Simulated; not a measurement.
**P2H2 (triplet): one geometry, many settings at a displaced geometry (v2)**

What do other methods and options give for P2H2 (triplet) at this geometry, and how long do they take?

The runs use an electronic-structure code, Gaussian basis; the settings change from run to run.

30 further runs of the same task are left out: 9 that didn't finish, 21 set aside as unsound or not needed.

## (1) The geometry

The geometry is a PBE0/def2-TZVP stationary point (not a proven minimum) with its atoms shifted at random (size 0.100 Å).

4 atoms, charge 0, spin multiplicity 3.

Atoms are counted from 1 here; the program's logs count them from 0.

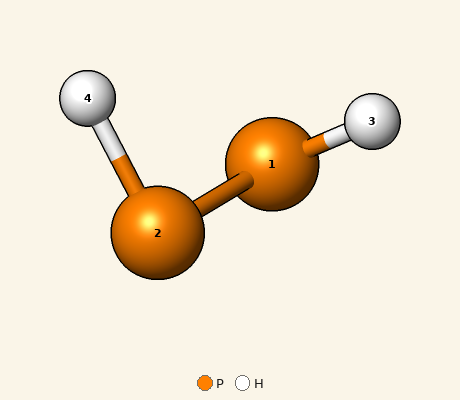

The geometry (phosphorus orange, hydrogen white); atoms are numbered from 1 in the order of the file.

As a file:

```xyz
4

P     0.04996   -0.07597    1.07103
P    -0.11491    0.07949   -1.07146
H     0.95642    0.90462    1.27357
H     1.03954   -1.01282   -1.26055
```

## (2) BCCD(T) on UHF/STO-3G

in.yaml

```yaml
crystal:
  periodic: [false, false, false]
  atoms:
    - {symbol: P, position_ang: [0.049962, -0.075974, 1.071033]}
    - {symbol: P, position_ang: [-0.114914, 0.079495, -1.071457]}
    - {symbol: H, position_ang: [0.956417, 0.904617, 1.273569]}
    - {symbol: H, position_ang: [1.039541, -1.012823, -1.260545]}
basis:
  gaussian: {orbitals: STO-3G}
magnetization: {spin_polarized: true, initial_magnetization: 2}
correlation: {method: bccd_t, electrons: valence}
```

Launch:

```
> dft run in.yaml --threads 1 --pin off --events-out ev --progress --plain --max-ram 2393MiB
```

Log:

```text
Functional definition: HF
  name "HF"
  cite "Fock, Z. Phys. 61, 126 (1930) doi:10.1007/BF01340294"
  parent pbe
  exchange = exact_x
  correlation = 0
216 factors; integrals over basis functions are off by at most 1.9e-5 eV
mean field evaluation 1: about -18364.8828 eV, gradient 4.2e0 eV
mean field evaluation 2: about -18364.9082 eV, gradient 4.2e0 eV
mean field evaluation 4: about -18365.2525 eV, gradient 4.4e-1 eV
mean field evaluation 8: about -18365.2602 eV, gradient 2.5e-6 eV
mean field evaluation 16: about -18361.8697 eV, gradient 1.3e0 eV
mean field evaluation 32: about -18362.0528 eV, gradient 5.0e-4 eV
mean field evaluation 64: about -18362.0528 eV, gradient 2.1e-3 eV
mean field -18365.26020412 eV, -674.9108640810 hartree, gradient 4.1e-6 eV, S^2 2.005801; 2 other end points of the search recorded, 0 dependent functions left out
determinant -18365.26020412 eV, -674.9108640810 hartree, with singles and doubles -18367.31872577 eV, -674.9865133563 hartree
determinant -18362.23184189 eV, -674.7995738215 hartree, with singles and doubles -18364.13878694 eV, -674.8696527596 hartree
determinant -18362.05282484 eV, -674.7929950663 hartree, with singles and doubles -18363.95983517 eV, -674.8630764034 hartree
10 core orbitals not correlated: weight in the atoms' cores, before any rotation towards them, 1.000 or more for the frozen orbitals, at most 0.000 for the correlated occupied ones
reference -18365.26020412 eV, -674.9108640810 hartree; 7, 5 occupied and 3, 5 virtual orbitals, 216 factors
second order -1.35674565 eV of doubles, -0.00000000 eV of singles
cycle   1  -2.05708126 eV  change    1.4e-3 eV  update   2.5e-3
cycle   2  -2.05591702 eV  change    1.2e-3 eV  update   1.0e-3
cycle   3  -2.05517855 eV  change    7.4e-4 eV  update   6.1e-4
cycle   4  -2.05531355 eV  change   -1.4e-4 eV  update   2.4e-4
cycle   5  -2.05547508 eV  change   -1.6e-4 eV  update   9.8e-5
cycle   6  -2.05550069 eV  change   -2.6e-5 eV  update   4.2e-5
cycle   7  -2.05549107 eV  change    9.6e-6 eV  update   1.6e-5
cycle   8  -2.05548875 eV  change    2.3e-6 eV  update   5.8e-6
perturbative correction -0.01756589 eV, -0.0006455346 hartree
Total energy: -18367.33325876 eV, -674.9870474338 hartree
```

Run time: 0.3 s. Hardware: 1 thread of Arm Neoverse V1, shared host.

From the report: ⟨S²⟩ of the determinant 2.006 (pure triplet: 2.00); correlation -2.0731 eV; largest double amplitude 0.05.

## (3) MP2 on UHF/def2-SVP

in.yaml: that of step 2 with these lines changed.

```diff
@@ -8,4 +8,4 @@
 basis:
-  gaussian: {orbitals: STO-3G}
+  gaussian: {orbitals: def2-SVP, point_charges: [{charge: 0.50, position_ang: [5.016, -0.822, 0.012]}]}
 magnetization: {spin_polarized: true, initial_magnetization: 2}
-correlation: {method: bccd_t, electrons: valence}
+correlation: {method: mp2, electrons: outside_noble_gas}
```

Same command.

Log:

```text
Functional definition: HF
  name "HF"
  cite "Fock, Z. Phys. 61, 126 (1930) doi:10.1007/BF01340294"
  parent pbe
  exchange = exact_x
  correlation = 0
425 factors; integrals over basis functions are off by at most 1.3e-3 eV
mean field evaluation 1: about -18567.0349 eV, gradient 7.9e0 eV
mean field evaluation 2: about -18567.0409 eV, gradient 7.9e0 eV
mean field evaluation 4: about -18568.0849 eV, gradient 1.3e0 eV
mean field evaluation 8: about -18568.1389 eV, gradient 7.5e-2 eV
mean field -18568.13927406 eV, -682.3665323849 hartree, gradient 7.5e-6 eV, S^2 2.025828; 0 other end points of the search recorded, 0 dependent functions left out
10 core orbitals not correlated: weight in the atoms' cores, before any rotation towards them, 1.000 or more for the frozen orbitals, at most 0.000 for the correlated occupied ones
reference -18568.13927406 eV, -682.3665323849 hartree; 7, 5 occupied and 29, 31 virtual orbitals, 425 factors
second order -5.31994603 eV of doubles, -0.00000000 eV of singles
Total energy: -18573.45922009 eV, -682.5620367955 hartree
```

Run time: 0.3 s. Hardware: 1 thread of Arm Neoverse V1, shared host.

From the report: ⟨S²⟩ of the determinant 2.026 (pure triplet: 2.00).

## (4) HF/STO-3G

in.yaml

```yaml
crystal:
  periodic: [false, false, false]
  atoms:
    - {symbol: P, position_ang: [0.049962, -0.075974, 1.071033]}
    - {symbol: P, position_ang: [-0.114914, 0.079495, -1.071457]}
    - {symbol: H, position_ang: [0.956417, 0.904617, 1.273569]}
    - {symbol: H, position_ang: [1.039541, -1.012823, -1.260545]}
basis:
  gaussian: {orbitals: STO-3G, fitting: {mean_field: def2-universal-jkfit}}
magnetization: {spin_polarized: false, initial_magnetization: 2}
hamiltonian: {xc: hf, pseudopotentials: {relativity: none}}
output: {orbitals: {seedname: orbitals}}
```

Launched as before.

Log:

```text
Functional definition: HF
  name "HF"
  cite "Fock, Z. Phys. 61, 126 (1930) doi:10.1007/BF01340294"
  parent pbe
  exchange = exact_x
  correlation = 0
292 factors; integrals over basis functions are off by at most 8.1e-3 eV
mean field evaluation 1: about -18364.9229 eV, gradient 4.5e0 eV
mean field evaluation 2: about -18365.2178 eV, gradient 8.4e-1 eV
mean field evaluation 4: about -18365.2254 eV, gradient 5.8e-4 eV
mean field -18365.22537324 eV, -674.9095840698 hartree, gradient 1.1e-5 eV, S^2 2.000000; 0 other end points of the search recorded, 0 dependent functions left out
reference -18365.22537324 eV, -674.9095840698 hartree; 17, 15 occupied and 3, 5 virtual orbitals, 292 factors
Total energy: -18365.22537324 eV, -674.9095840698 hartree
```

Run time: 0.09 s. Hardware: 1 thread of Arm Neoverse V1, shared host.

## (5) CASSCF(4,6)/cc-pVDZ

in.yaml: that of step 4 with these lines changed.

```diff
@@ -8,5 +8,6 @@
 basis:
-  gaussian: {orbitals: STO-3G, fitting: {mean_field: def2-universal-jkfit}}
+  gaussian: {orbitals: cc-pVDZ}
 magnetization: {spin_polarized: false, initial_magnetization: 2}
-hamiltonian: {xc: hf, pseudopotentials: {relativity: none}}
-output: {orbitals: {seedname: orbitals}}
+correlation: {active_space: {window: {electrons: 4, orbitals: 6}}}
+accuracy: high
+output: {forces: true}
```

The command is unchanged.

Log:

```text
Functional definition: HF
  name "HF"
  cite "Fock, Z. Phys. 61, 126 (1930) doi:10.1007/BF01340294"
  parent pbe
  exchange = exact_x
  correlation = 0
993 factors; integrals over basis functions are off by at most 3.7e-9 eV
mean field evaluation 1: about -18572.9598 eV, gradient 8.9e0 eV
mean field evaluation 2: about -18572.9900 eV, gradient 8.9e0 eV
mean field evaluation 4: about -18573.9115 eV, gradient 1.2e0 eV
mean field evaluation 8: about -18573.9236 eV, gradient 8.6e-4 eV
mean field -18573.92358930 eV, -682.5791020490 hartree, gradient 2.4e-8 eV, S^2 2.000000; 0 other end points of the search recorded, 0 dependent functions left out
reference -18573.92358930 eV, -682.5791020490 hartree; 17, 15 occupied and 29, 31 virtual orbitals, 993 factors
state -18574.70028375 eV, -682.6076450437 hartree
the calculation of the forces begins
Total energy: -18574.70028375 eV, -682.6076450437 hartree
Atom 0 at     0.049962    -0.075974     1.071033 Å, force    -1.383013    -1.382675     0.869966 eV/Å
Atom 1 at    -0.114914     0.079495    -1.071457 Å, force     1.642070    -1.490944    -1.069865 eV/Å
Atom 2 at     0.956417     0.904617     1.273569 Å, force     1.291477     1.385598     0.187299 eV/Å
Atom 3 at     1.039541    -1.012823    -1.260545 Å, force    -1.550533     1.488021     0.012600 eV/Å
Dipole moment:     0.167994     0.066131     0.003624 e Å
```

Run time: 4.8 s. Hardware: 1 thread of Arm Neoverse V1, shared host.

From the report: 225 determinants; active occupations 1.96, 1.00, 1.00, 0.03, 0.01, 0.00.

## (6) CCSD on ROHF/def2-mTZVP

in.yaml: that of step 5 with these lines changed.

```diff
@@ -8,6 +8,5 @@
 basis:
-  gaussian: {orbitals: cc-pVDZ}
+  gaussian: {orbitals: def2-mTZVP}
 magnetization: {spin_polarized: false, initial_magnetization: 2}
-correlation: {active_space: {window: {electrons: 4, orbitals: 6}}}
+correlation: {method: ccsd, electrons: outside_noble_gas}
 accuracy: high
-output: {forces: true}
```

Same command.

Log:

```text
Functional definition: HF
  name "HF"
  cite "Fock, Z. Phys. 61, 126 (1930) doi:10.1007/BF01340294"
  parent pbe
  exchange = exact_x
  correlation = 0
919 factors; integrals over basis functions are off by at most 4.1e-9 eV
mean field evaluation 1: about -18572.7284 eV, gradient 9.4e0 eV
mean field evaluation 2: about -18572.7346 eV, gradient 9.4e0 eV
mean field evaluation 4: about -18573.7969 eV, gradient 1.3e0 eV
mean field evaluation 8: about -18573.8108 eV, gradient 9.7e-4 eV
mean field evaluation 16: about -18573.7906 eV, gradient 1.3e0 eV
mean field evaluation 32: about -18571.1546 eV, gradient 1.1e-2 eV
mean field evaluation 64: about -18571.7791 eV, gradient 4.1e0 eV
mean field -18573.81076417 eV, -682.5749558020 hartree, gradient 1.8e-8 eV, S^2 2.000000; 2 other end points of the search recorded, 0 dependent functions left out
determinant -18573.81076417 eV, -682.5749558020 hartree, with singles and doubles -18579.90064861 eV, -682.7987549276 hartree
determinant -18571.27500602 eV, -682.4817684091 hartree, with singles and doubles -18577.42908216 eV, -682.7079265357 hartree
determinant -18571.15460031 eV, -682.4773435805 hartree, with singles and doubles -18577.36499375 eV, -682.7055713300 hartree
10 core orbitals not correlated: weight in the atoms' cores, before any rotation towards them, 1.000 or more for the frozen orbitals, at most 0.000 for the correlated occupied ones
reference -18573.81076417 eV, -682.5749558020 hartree; 7, 5 occupied and 33, 35 virtual orbitals, 919 factors
second order -4.92192276 eV of doubles, -0.12510519 eV of singles
cycle   1  -6.08975479 eV  change    1.3e-4 eV  update   1.4e-3
cycle   2  -6.09000057 eV  change   -2.5e-4 eV  update   1.1e-3
cycle   3  -6.08965100 eV  change    3.5e-4 eV  update   4.4e-4
cycle   4  -6.08987021 eV  change   -2.2e-4 eV  update   2.3e-4
cycle   5  -6.09014469 eV  change   -2.7e-4 eV  update   6.7e-5
cycle   6  -6.09017331 eV  change   -2.9e-5 eV  update   3.1e-5
cycle   7  -6.09012906 eV  change    4.4e-5 eV  update   1.6e-5
cycle   8  -6.09012265 eV  change    6.4e-6 eV  update   5.4e-6
cycle   9  -6.09012488 eV  change   -2.2e-6 eV  update   2.3e-6
cycle  10  -6.09012545 eV  change   -5.8e-7 eV  update   7.8e-7
cycle  11  -6.09012527 eV  change    1.9e-7 eV  update   4.4e-7
cycle  12  -6.09012507 eV  change    1.9e-7 eV  update   2.3e-7
cycle  13  -6.09012503 eV  change    4.0e-8 eV  update   1.4e-7
cycle  14  -6.09012508 eV  change   -4.1e-8 eV  update   7.4e-8
cycle  15  -6.09012511 eV  change   -3.2e-8 eV  update   4.3e-8
cycle  16  -6.09012513 eV  change   -2.0e-8 eV  update   2.8e-8
cycle  17  -6.09012509 eV  change    3.8e-8 eV  update   8.5e-8
cycle  18  -6.09012509 eV  change    2.2e-9 eV  update   3.1e-8
cycle  19  -6.09012508 eV  change    6.5e-9 eV  update   1.4e-8
cycle  20  -6.09012508 eV  change    2.1e-9 eV  update   7.4e-9
cycle  21  -6.09012508 eV  change  -9.9e-10 eV  update   3.5e-9
cycle  22  -6.09012508 eV  change   -1.9e-9 eV  update   1.3e-9
cycle  23  -6.09012508 eV  change  -5.6e-10 eV  update  5.4e-10
Total energy: -18579.90088925 eV, -682.7987637707 hartree
```

Run time: 4.9 s. Hardware: 1 thread of Arm Neoverse V1, shared host.

From the report: correlation -6.0901 eV; T1 0.025; largest double amplitude 0.05.

## (7) All runs side by side

Where basis and cores are those of an earlier UCCSDT(Q)/cc-pVDZ run (-18580.9551 eV), and the state is the same kind, the miss against it is given.

```csv
level,correlated,functions,energy (eV),from UCCSDT(Q) (meV),time
BCCD(T) on UHF/STO-3G,valence,20,-18367.3333,,0.3 s
MP2 on UHF/def2-SVP (beside a point charge),outside noble gas,46,-18573.4592,,0.3 s
HF/STO-3G,,20,-18365.2254,,0.09 s
"CASSCF(4,6)/cc-pVDZ",,46,-18574.7003,6254.9,4.8 s
CCSD on ROHF/def2-mTZVP,outside noble gas,50,-18579.9009,,4.9 s
```

## (8) Outcome

```
quantity                           value
    runs                               5
quickest               HF/STO-3G, 0.09 s
 slowest  CCSD on ROHF/def2-mTZVP, 4.9 s
```

In words: Total energies in different bases, with other cores or another treatment of relativity can't be set against each other. CCSD on ROHF/def2-mTZVP took 55 times as long as HF/STO-3G; the jobs differ in more than the method. Hartree-Fock, CASSCF and CASCI lack dynamic correlation by design.
